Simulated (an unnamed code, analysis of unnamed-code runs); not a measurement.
# monolayer RhCl3 with V_Cl-H

Question: what does V_Cl-H cost in monolayer RhCl3, which spin state does it take, and where do its states lie against the vacuum level? Model: a cell of 32 host atoms with 1 Cl taken out and 1 H put in, with vacuum above and below.

Calculated with the unnamed code; plane-wave PAW DFT, PBE, LDA and PBEsol; supercells relaxed in a periodic cell with vacuum, the primitive cell and the final single points with the Coulomb interaction cut along the normal.

### 1. Set-up

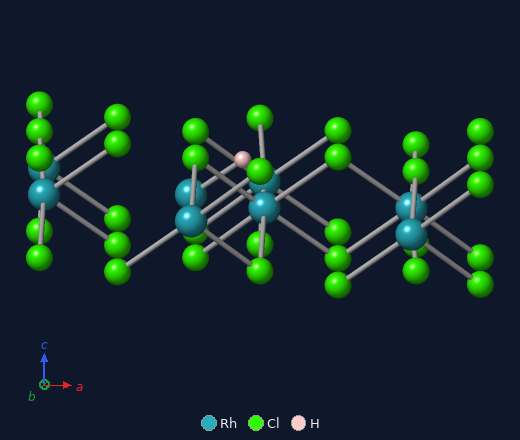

Start, viewed nearly edge on; rhodium blue, chlorine green, hydrogen pink. Bonds to atoms that aren't drawn are left out. Some periodic images of atoms are drawn too.

The cell holds 32 atoms: 8 Rh, 23 Cl and 1 H. Cell: a = 12.149 Å, b = 12.149 Å, c = 32.000 Å, α = 90.0°, β = 90.0°, γ = 120.0°. It derives from RhCl3 (RhCl3 monolayer (from C2/m)), repeated 2×2×1. Vacuum lies along c. Nearest the centre at fractional (0.500, 0.500, 0.539): H32 at 0.62 Å, Rh9 at 2.34 Å, Rh18 at 2.34 Å, Cl6 at 3.14 Å, Cl15 at 3.33 Å, Cl23 at 3.33 Å, Cl19 at 3.40 Å, Cl13 at 3.40 Å.

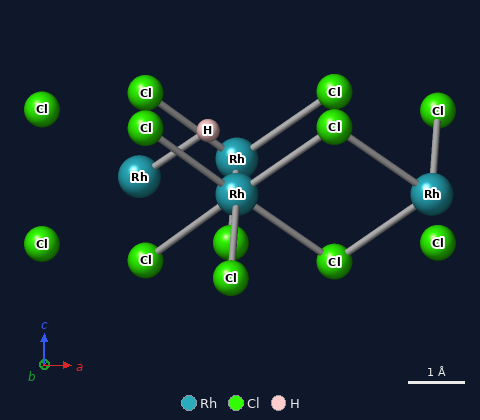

The atoms within 5 Å of the centre. Bonds to atoms that aren't drawn are left out.

As a file:

```xyz
32
Lattice="12.1487 -0.0035 0.0000 -6.0723 10.5222 0.0000 0.0000 0.0000 32.0000" Properties=species:S:1:pos:R:3
Rh    4.0909    0.0707   16.0000
Rh   -1.9825    3.5792   16.0000
Cl   -3.0576    5.2239   17.3086
Cl   -0.0209    3.6881   17.3094
Cl    3.2053    1.8244   17.3094
Cl    2.1299    3.6871   14.6914
Cl    4.9774    1.8238   14.6906
Cl   -0.9068    5.2229   14.6906
Rh    1.0548    5.3318   16.0000
Rh   -5.0187    8.8403   16.0000
Cl   -6.0938   10.4851   17.3086
Cl   -3.0571    8.9492   17.3094
Cl    0.1692    7.0855   17.3094
Cl   -0.9063    8.9482   14.6914
Cl    1.9413    7.0849   14.6906
Cl   -3.9430   10.4840   14.6906
Rh   10.1653    0.0690   16.0000
Rh    4.0919    3.5774   16.0000
Cl    6.0534    3.6864   17.3094
Cl    9.2797    1.8226   17.3094
Cl    8.2042    3.6853   14.6914
Cl   11.0518    1.8220   14.6906
Cl    5.1675    5.2212   14.6906
Rh    7.1291    5.3301   16.0000
Rh    1.0557    8.8385   16.0000
Cl   -0.0195   10.4833   17.3086
Cl    3.0172    8.9475   17.3094
Cl    6.2435    7.0837   17.3094
Cl    5.1681    8.9464   14.6914
Cl    8.0156    7.0831   14.6906
Cl    2.1314   10.4823   14.6906
H     2.5127    5.2790   16.9172
```

The cell's shortest repeat is 12.1 Å.

### 2. The perfect sheet

One layer is cut from the bulk crystal and relaxed, atoms and in-plane cell, with the Coulomb interaction cut along the normal so that the layer doesn't feel its images.

cell/input.yaml

```yaml
crystal:
  lattice:
    - [5.947531, 0.0, 0.0]
    - [-2.971296, 5.152138, 0.0]
    - [0.0, 0.0, 26.49423]
  atoms:
    - { symbol: Rh, position: [0.6799902, 0.0139902, 0.5] }
    - { symbol: Rh, position: [0.0139902, 0.6799902, 0.5] }
    - { symbol: Cl, position: [0.0, 1.0, 0.5470712] }
    - { symbol: Cl, position: [0.349, 0.699, 0.5470712] }
    - { symbol: Cl, position: [0.699, 0.349, 0.5470712] }
    - { symbol: Cl, position: [0.6939803, 0.6939803, 0.4529288] }
    - { symbol: Cl, position: [0.9949803, 0.3449803, 0.4529288] }
    - { symbol: Cl, position: [0.3449803, 0.9949803, 0.4529288] }
  periodic: [true, true, false]
basis:
  ecutwfc: 420
  xc_grid: 2
hamiltonian:
  xc: pbe
kpoints:
  mp_grid: { grid: [7, 7, 1] }
scf:
  occupations: { method: fermi_dirac, width: 0.02 }
  max_iter: 80
relax:
  f_tol: 0.005
  max_steps: 60
  cell: {}
output:
  forces: true
checkpoint:
  write: "../cell.run"
  compress: false
  write_wavefunctions: false
  write_every: 100000
```

Started as:

```
dft run input.yaml --threads 4 --pin off --max-ram 10362MiB --backend cpu --events-out ev --progress --plain --runs-dir out
```

Numbers of over 12 decimals in the logs are rounded to 6 here.

Output:

```text
[... repeated set-up lines and file paths are left out, and long positions are rounded to six places ...]
Warning: crystal.periodic: the lattice vector that does not repeat stood 0.000° off the slab's normal, 26.494 Å along it as the deck builds it. [...]
crystal.periodic: the lattice vector that does not repeat stood 0.000° off the slab's normal, 26.494 Å along it as the deck builds it. [...]
Engine: dft, x86_64-unknown-linux-gnu
Pseudopotentials: kind: paw
Pseudopotential: Rh, paw, valence charge 17, recommended cutoff 420 eV (normal), Rh.paw
Pseudopotential: Cl, paw, valence charge 7, recommended cutoff 420 eV (normal), Cl.paw
Functional definition: PBE
  parameter kappa = 0.804
  parameter beta = 0.066725
  exchange = pbe_x(kappa = kappa, mu = beta*pi^2/3)
  correlation = pbe_c(beta = beta)
Crystal: 8 atoms, lattice volume = 882.150 Å³
Basis set: ecut = 420 eV, 17177 PW (Γ), exchange–correlation on 80×80×400 points (8 copies of the dense FFT grid, shifted against one another)
Bands: 46, of which v1, the nominal top of the filled ones, is band 38 counted from 1 (37 counted from 0)
Symmetry: 4 space group operations
Space group: C2/m (ITA 12), of the structure as read, at distance tolerance 9.6e-5 Å
k-points: 16 of 49
Non-local potential: Rh, projectors of the file, l = 0: 3, l = 1: 2, l = 2: 2, l = 3: 1
Non-local potential: Cl, projectors of the file, l = 0: 2, l = 1: 2, l = 2: 2
PAW form: soft (Blöchl's): semilocal exchange-correlation on the pseudo side does not see the compensation charge
PAW one-centre angular grid: Rh, 590 points (default); XC on 64 Gauss nodes
PAW one-centre angular grid: Cl, 110 points (default); XC on 64 Gauss nodes
Initial density: superposition of atomic densities (neutral atoms: chi_scale 0, normalization atom), corrected by the library's trained network
Initial wavefunctions: pseudopotential atomic-orbital guess
Functional: x = pbe(κ = 0.804, μ = 0.219515), c = pbe(β = 0.066725)
SCF iter   1: F=—  HF=-19287.637672 eV  |F-HF|=—  |Δ(HF+E_count)|=         —  Δρ=1.24e-3  dr2=2.31e-2  ethr=1.77e-3  ⟨swp⟩=21.6  Hψ=5456  notcnv=0
preconditioner: auto → Resta (q_TF=auto, 1.813 Å⁻¹)  ε∞=2.0  [insulator: Δε(μ)=1.853 eV  Ē_g=9.880 eV  σ=0.020 eV  W_gap=1.00  n_scr=94 (ndim 8)  ℏωp=9.7 eV  f_vac=0.786  D(μ)=0.00/eV (n_scr^D=0)  ε∞_Penn≈2.0  vacuum switching on, ρ_ref=7.1e-3 e/Å³]
SCF iter   2: F=—  HF=-19287.638136 eV  |F-HF|=—  |Δ(HF+E_count)|=   4.64e-4  Δρ=1.25e-3  dr2=1.68e-2  ethr=3.03e-5  ⟨swp⟩=4.8  Hψ=1988  notcnv=0  defer=64
SCF iter   3: F=—  HF=-19287.635869 eV  |F-HF|=—  |Δ(HF+E_count)|=   2.27e-3  Δρ=3.84e-4  dr2=1.63e-3  ethr=2.22e-5  ⟨swp⟩=2.5  Hψ=1216  notcnv=0  defer=64
[...]
relax step   5: F+E_penalty+E_count = -19287.90168754 eV  Δ(F+E_penalty+E_count) = -1.352e-3 eV  max|allowed force component| = 3.467e-3 eV/Å  Δτ_max = 0.0000 Å  P = +0.004 N/m  Ω = 919.862 Å³  fix = [c, alpha, beta]  reactions: c +0.000 N/m; alpha +0.000, beta +0.000 N/m/rad  stress off target by 6.48e-3 N/m on what of the cell is left free  SCF on the basis re-selected at this cell (its energy is not comparable with the rows above)  (7 SCF iters)
basis re-selected at this cell: Δ(F+E_penalty+E_count) = -1.352e-3 eV, ΔP = +0.001 N/m vs the last step (what re-selecting the basis moved, of the pressure what is left beyond the Pulay correction that the steps carried, after the strain that the cell walked [...]
SCF converged after 7 iterations
Free energy (F): -19287.901688 eV
Harris-Foulkes:  -19287.901688 eV  (|F-HF|=2.62e-9)
Internal energy: -19287.901688 eV  (E = F + TS)
E sigma→0 (E₀):  -19287.901688 eV
Fermi energy:    -5.757811 eV
--- Per-component energies (eV) ---
  E_band       = -1672.987770
  E_kinetic    = 2107.429893
  E_local      = -104442.848561  (includes V_loc(G=0)·N_el)
  E_nonlocal   = 881.837628
  E_hartree    = 50793.506132
  E_xc         = -1081.397658
  E_vxc        = -1282.434435  (∫ρ·V_xc dr)
  E_paw        = -11129.872851  (= ΣΔE_a)
  E_vpaw       = -523.987038  (= ΣTr[D̂ρ^β])
  E_aug_tail   = 0.002277  (compensation charges beyond the density's cutoff)
  E_ewald      = 43583.441452
  E_smearing   = -0.000000  (= −TS)
  E_closure    = -0.000000  (closes the sum)
  Σ components = -19287.901688   (vs F -19287.901688, Δ=0.00e0)
--- Forces (eV/Å), atoms counted from 1 ---
  atom   1  Rh     0.00179866    -0.00103903     0.00000000
  atom   2  Rh    -0.00179866     0.00103903     0.00000000
  atom   3  Cl     0.00091027     0.00157576     0.00346732
  atom   4  Cl     0.00038588    -0.00151525     0.00035627
  atom   5  Cl    -0.00150539    -0.00042272     0.00035627
  atom   6  Cl    -0.00091027    -0.00157576    -0.00346732
  atom   7  Cl     0.00150539     0.00042272    -0.00035627
  atom   8  Cl    -0.00038588     0.00151525    -0.00035627
  max |Σ_I F_I| component: 0.00e0 eV/Å
--- 2D stress c σ (N/m, compression-positive) ---
        0.002753       0.002152       0.000000
        0.002152       0.005235       0.000000
        0.000000       0.000000       0.000000
  P = ½ c Tr σ = 0.0040 N/m
--- Relaxed structure (4 steps of the walk, 4 accepted, 1 SCFs on fresh bases) ---
  F+E_penalty+E_count = -19287.90168754 eV   max|allowed force component| = 3.467e-3 eV/Å   (the final SCF, on the basis selected at the relaxed cell)
  cell:  # Å, volume = 919.8623 Å³
    - [6.074338, -0.00174975, 0]
    - [-3.036163, 5.261112, 0]
    - [0, 0, 28.788461]
  atoms:
    - { symbol: Rh, position: [0.680309, 0.013671, 0.460154] }
    - { symbol: Rh, position: [0.013671, 0.680309, 0.460154] }
    - { symbol: Cl, position: [-0.007067, 0.992933, 0.505609] }
    - { symbol: Cl, position: [0.347001, 0.701128, 0.505639] }
    - { symbol: Cl, position: [0.701128, 0.347001, 0.505639] }
    - { symbol: Cl, position: [0.701047, 0.701047, 0.414698] }
    - { symbol: Cl, position: [0.992853, 0.346979, 0.414669] }
    - { symbol: Cl, position: [0.346979, 0.992853, 0.414669] }
```

It took 32 s on 4 threads of Intel Xeon 6975P-C (Granite Rapids), shared host; peak memory 1.8 GiB; 2 min of CPU time.

The in-plane vectors went from 5.948 and 5.948 Å, as in the bulk, to 6.074 and 6.074 Å; the layer is 2.62 Å thick between its outer atoms.

### 3. Does the sheet stay flat and symmetric?

The defect-free supercell is relaxed from atoms displaced by 0.08 Å at random. A buckling or a charge-density wave of the sheet itself would otherwise be counted to the defect.

pristine.relax/input.yaml

```yaml
crystal:
  lattice:
    - [12.1486765437, -0.0034994975, 0.0]
    - [-6.0723254596, 10.5222249321, 0.0]
    - [0.0, 0.0, 15.0]
  atoms:
    - { symbol: Rh, position: [0.3401546681, 0.0068354944, 0.5] }
    - { symbol: Rh, position: [0.0068354944, 0.3401546681, 0.5] }
    - { symbol: Cl, position: [-0.0035335036, 0.4964664964, 0.5872400844] }
    - { symbol: Cl, position: [0.1735006815, 0.3505638725, 0.5872961925] }
[... 22 atom lines left out ...]
    - { symbol: Cl, position: [0.4964664964, 0.9964664964, 0.5872400844] }
    - { symbol: Cl, position: [0.6735006815, 0.8505638725, 0.5872961925] }
    - { symbol: Cl, position: [0.8505638725, 0.6735006815, 0.5872961925] }
    - { symbol: Cl, position: [0.8505236661, 0.8505236661, 0.4127599156] }
    - { symbol: Cl, position: [0.99642629, 0.673489481, 0.4127038075] }
    - { symbol: Cl, position: [0.673489481, 0.99642629, 0.4127038075] }
basis:
  ecutwfc: 420
  xc_grid: 2
hamiltonian:
  xc: pbe
kpoints:
  mp_grid: { grid: [1, 1, 1] }
scf:
  occupations: { method: fermi_dirac, width: 0.01 }
  max_iter: 80
output:
  forces: true
relax:
  f_tol: 0.015
  max_steps: 100
  random_displacement: { amplitude: 0.08, seed: 6780 }
```

Output:

```text
[...]
Crystal: 32 atoms, lattice volume = 1917.148 Å³
Basis set: ecut = 420 eV, 37557 PW (Γ), exchange–correlation on 180×180×216 points (8 copies of the dense FFT grid, shifted against one another)
Bands: 184, of which v1, the nominal top of the filled ones, is band 152 counted from 1 (151 counted from 0)
Symmetry: 1 space group operations
k-points: 1
[...]
SCF iter   1: F=—  HF=-77150.664011 eV  |F-HF|=—  |Δ(HF+E_count)|=         —  Δρ=2.09e-3  dr2=1.03e-1  ethr=1.77e-3  ⟨swp⟩=7.0  Hψ=764  notcnv=0
[...]
SCF iter   8: F=-77150.684930 eV  HF=-77150.684929 eV  |F-HF|=9.46e-7  |Δ(HF+E_count)|=   1.25e-6  Δρ=1.41e-5  dr2=4.56e-6  ethr=1.85e-9  ⟨swp⟩=3.0  Hψ=691  notcnv=0
SCF 1 converged in 8 iterations: F = -77150.684930 eV  dr2 = 4.56e-6
[...]
- { symbol: Cl, position: [-0.002927, 0.495970, 0.586994] }
    - { symbol: Cl, position: [0.173632, 0.348957, 0.586891] }
    - { symbol: Cl, position: [0.350000, 0.172749, 0.587116] }
    - { symbol: Cl, position: [0.350914, 0.349722, 0.412220] }
    - { symbol: Cl, position: [0.495736, 0.172009, 0.412588] }
    - { symbol: Cl, position: [0.173751, 0.495357, 0.412367] }
    - { symbol: Rh, position: [0.340343, 0.505746, 0.499670] }
    - { symbol: Rh, position: [0.005953, 0.839092, 0.500119] }
    - { symbol: Cl, position: [-0.004654, 0.995176, 0.587307] }
    - { symbol: Cl, position: [0.172429, 0.849739, 0.587736] }
[...]
- { symbol: Rh, position: [0.839392, 0.005830, 0.499825] }
    - { symbol: Rh, position: [0.506849, 0.339148, 0.499822] }
[...]
- { symbol: Rh, position: [0.840183, 0.505842, 0.499984] }
    - { symbol: Rh, position: [0.505891, 0.839072, 0.499856] }
[...]
- { symbol: Cl, position: [0.849675, 0.672149, 0.587304] }
    - { symbol: Cl, position: [0.849379, 0.849016, 0.412752] }
    - { symbol: Cl, position: [0.996411, 0.672737, 0.412781] }
    - { symbol: Cl, position: [0.672635, 0.995976, 0.412778] }
[key lines of the parts left out:]
SCF converged after 5 iterations
Free energy (F): -77151.608687 eV
Fermi energy:    -1.372977 eV
```

Wall time 13 s (4 threads); peak memory 1.7 GiB.

At the zone centre alone the symmetric supercell lies within 1 meV an atom of the primitive cell's dense mesh.

It returns to the energy of the symmetric cell, so the symmetric sheet is kept as the host.

### 4. Band edges against the vacuum level

With the interaction cut along the normal, the potential far from the sheet is the zero of energy, so band edges and defect states of different cells share one scale, as long as a cell has no dipole along the normal.

host/input.yaml

```yaml
crystal:
  lattice:
    - [6.0743382718, -0.0017497488, 0.0]
    - [-3.0361627298, 5.261112466, 0.0]
    - [0.0, 0.0, 32.0]
  atoms:
    - { symbol: Rh, position: [0.6803093361, 0.0136709889, 0.5] }
    - { symbol: Rh, position: [0.0136709889, 0.6803093361, 0.5] }
    - { symbol: Cl, position: [-0.0070670071, 0.9929329929, 0.5408937896] }
    - { symbol: Cl, position: [0.3470013631, 0.701127745, 0.5409200902] }
    - { symbol: Cl, position: [0.701127745, 0.3470013631, 0.5409200902] }
    - { symbol: Cl, position: [0.7010473321, 0.7010473321, 0.4591062104] }
    - { symbol: Cl, position: [0.99285258, 0.3469789619, 0.4590799098] }
    - { symbol: Cl, position: [0.3469789619, 0.99285258, 0.4590799098] }
  periodic: [true, true, false]
basis:
  ecutwfc: 420
  xc_grid: 2
hamiltonian:
  xc: pbe
kpoints:
  mp_grid: { grid: [2, 2, 1] }
  band_path: { path: [VBM, CBM], npoints: 1 }
scf:
  occupations: { method: fixed }
  max_iter: 80
output:
  forces: true
  eigenvalues: true
  write_potential: true
  volumetric_format: npy
```

Output:

```text
[...]
Crystal: 8 atoms, lattice volume = 1022.479 Å³
Basis set: ecut = 420 eV, 19961 PW (Γ), exchange–correlation on 90×90×432 points (8 copies of the dense FFT grid, shifted against one another)
Bands: 46, of which v1, the nominal top of the filled ones, is band 38 counted from 1 (37 counted from 0)
Symmetry: 4 space group operations
[...]
k-points: 3 of 4
[...]
SCF iter   1: F=—  HF=-19287.904994 eV  |F-HF|=—  |Δ(HF+E_count)|=         —  Δρ=1.29e-3  dr2=2.68e-2  ethr=1.77e-3  ⟨swp⟩=6.3  Hψ=666  notcnv=0  defer=16
[...]
SCF iter   8: F=-19287.902204 eV  HF=-19287.902204 eV  |F-HF|=1.22e-8  |Δ(HF+E_count)|=   1.62e-7  Δρ=4.98e-7  dr2=1.57e-9  ethr=4.24e-11  ⟨swp⟩=24.0  Hψ=1217  notcnv=0
the search or the solves at the SCF's close seem to have found levels that the self-consistency loop had missed (the run counts 1). By its estimate they hold under 1e-12 electrons; where the run keeps them, the occupations were computed again with them
SCF 1 converged in 8 iterations: F = -19287.902204 eV  dr2 = 1.57e-9
[...]
NSCF: frozen V_eff on 13 k-points
[...]
SCF converged after 8 iterations
an eigenvalue changed by more than its tolerance at an iteration that met the thresholds in force, so the SCF went on 1 time: the last check found none over its tolerance
Free energy (F): -19287.902204 eV
[...]
Internal energy: -19287.902204 eV  (E = F + TS)
E sigma→0 (E₀):  -19287.902204 eV
Fermi energy:    -6.566896 eV
[...]
--- Forces (eV/Å), atoms counted from 1 ---
  atom   1  Rh     0.00180201    -0.00104097    -0.00000000
  atom   2  Rh    -0.00180201     0.00104097     0.00000000
  atom   3  Cl     0.00408489     0.00707132     0.00757444
  atom   4  Cl     0.00354831    -0.00700781     0.00445690
  atom   5  Cl    -0.00784330    -0.00042721     0.00445690
  atom   6  Cl    -0.00408489    -0.00707132    -0.00757444
  atom   7  Cl     0.00784330     0.00042721    -0.00445690
  atom   8  Cl    -0.00354831     0.00700781    -0.00445690
  max |Σ_I F_I| component: 1.73e-18 eV/Å
--- Band table (eV) ---
[...]
[... further k-points left out ...]
  ° read free of the cell's end (the report's vacuum.weakly_bound_levels)
```

It took 14 s on 4 threads; peak memory 1.4 GiB.

In the SCF lines HF is the Harris–Foulkes energy and dr2 the Hartree energy of the density residual, in eV; the loop may stop once dr2 is under the threshold and the program's other checks hold. Hψ counts applications of the Hamiltonian.

The band edges were searched for over the zone, on the density of this mesh. The valence top lies 6.57 eV and the conduction bottom 4.92 eV below the vacuum level: a gap of 1.65 eV.

(Part 1 of 3 ends here.)

[Logs are printed without paths, hosts, clocks, repeated set-up lines and the standing remarks that a program may print on its own settings, such as how far it seeks lower states.]

[Hosts, paths, dates, database ids (printed as entryN), source tags and the programs' standing remarks are cut or masked in the printed files.]

[Maps of the electrostatic potential energy from the unnamed code leave out the sawtooth potential of an applied field or a dipole correction, so their vacuum need not be flat.]
